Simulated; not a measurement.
# TbGa2F: what a guessed cell relaxes into

Aim: relax a trial structure of TbGa2F and see where it ends.

Method: DFT PBE, scalar-relativistic, plane waves, PAW; 4f electrons in the core of a trivalent norm-conserving potential.

## Step 1: Starting point

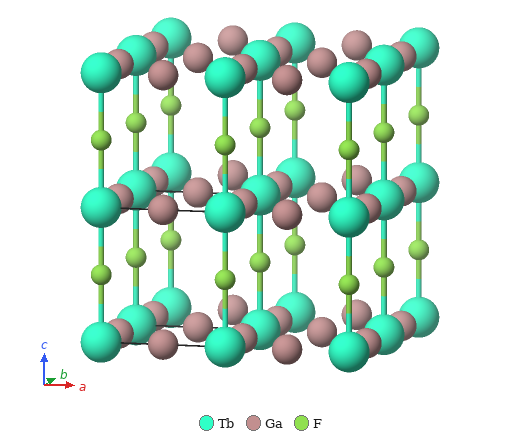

The starting structure, seen slightly off an axis (terbium teal, gallium pink, fluorine green). 2×2×2 cells are drawn. Atoms on the faces are drawn again on the opposite ones.

Structure file:

```
Tb Ga F
1.0
     4.55312    0.00000    0.00000
     0.00000    4.55312    0.00000
     0.00000    0.00000    4.81075
Tb Ga F
1 2 1
Direct
  0.00000 0.00000 0.00000
  0.00000 0.50000 0.00000
  0.50000 0.00000 0.00000
  0.00000 0.00000 0.50000
```

Recipe of the guess: species swapped into a database cell of TaO2F (P4/mmm, No. 123), with Tb on the Ta sites and Ga on the O sites. Lengths come from tabulated atomic sizes and are only a guess.

## Step 2: The guess as it stands, on a coarse mesh

File input.yaml:

```yaml
crystal:
  lattice:
    - [4.55312171, 0.0, 0.0]
    - [0.0, 4.55312171, 0.0]
    - [0.0, 0.0, 4.81075394]
  atoms:
    - { symbol: Tb, position: [0.0, 0.0, 0.0] }
    - { symbol: Ga, position: [0.0, 0.5, 0.0] }
    - { symbol: Ga, position: [0.5, 0.0, 0.0] }
    - { symbol: F, position: [0.0, 0.0, 0.5] }
basis:
  ecutwfc: 690
kpoints:
  mp_grid: { grid: [4, 4, 4] }
hamiltonian:
  xc: pbe
  pseudopotentials:
    kind: paw
    paw: { Tb: "pseudopotentials/pbe/nc/lanthanide_3plus/Tb.nc.paw" }
scf:
  occupations: { method: gaussian, width: 0.1 }
  lower_state_search: "off"
output:
  forces: true
  stress: true
  eigenvalues: true
```

On the command line:

```sh
dft run input.yaml --threads 1 --pin off --max-ram 2560MiB --backend cpu --events-out ev --progress --plain --runs-dir out
```

Standard output, shortened:

```text
[...]
SCF converged after 13 iterations
Free energy (F): -9528.983202 eV
[...]
E sigma→0 (E₀):  -9528.964945 eV
Entropy (-TS):   -0.036513 eV (-9.128 meV/atom)
Fermi energy:    5.864334 eV
[...]
--- Forces (eV/Å), atoms counted from 1 ---
  atom   1  Tb    -0.00000000     0.00000000     0.00000000
  atom   2  Ga     0.00000000    -0.00000000     0.00000000
  atom   3  Ga     0.00000000    -0.00000000    -0.00000000
  atom   4  F      0.00000000     0.00000000     0.00000000
[...]
--- Stress (GPa, compression-positive) ---
       37.434474      -0.000000      -0.000000
       -0.000000      37.434474       0.000000
       -0.000000       0.000000      -8.163534
  P = ⅓ Tr σ = 22.2351 GPa (222.351 kbar)
--- Band table (eV; the first three rows and the last of 18) ---
  k-point 0: bands = ["-39.2676", "-17.0456", "-16.7387", "-16.7387", "-16.0123", "-9.8231", "-9.6724", "-9.6518", "-9.5623", "-9.5623", "-9.3665", "-9.2809", "-9.2390", "-9.2390", "-9.2090", "-1.6832", "0.6398", "1.3303", "1.6680", "1.6680", "7.0518", "7.4211", "7.4211", "7.8042", [...]
[...]
```

It took 7.1 s on 1 thread of Arm Neoverse V2, shared host; peak memory 0.4 GiB.

Read-out: pressure 22.2 GPa, largest force 0.00 eV/Å, gap on this mesh none (metal). A guess like this is first relaxed loosely on the coarse mesh.

(Continued in part 2 of 3.)
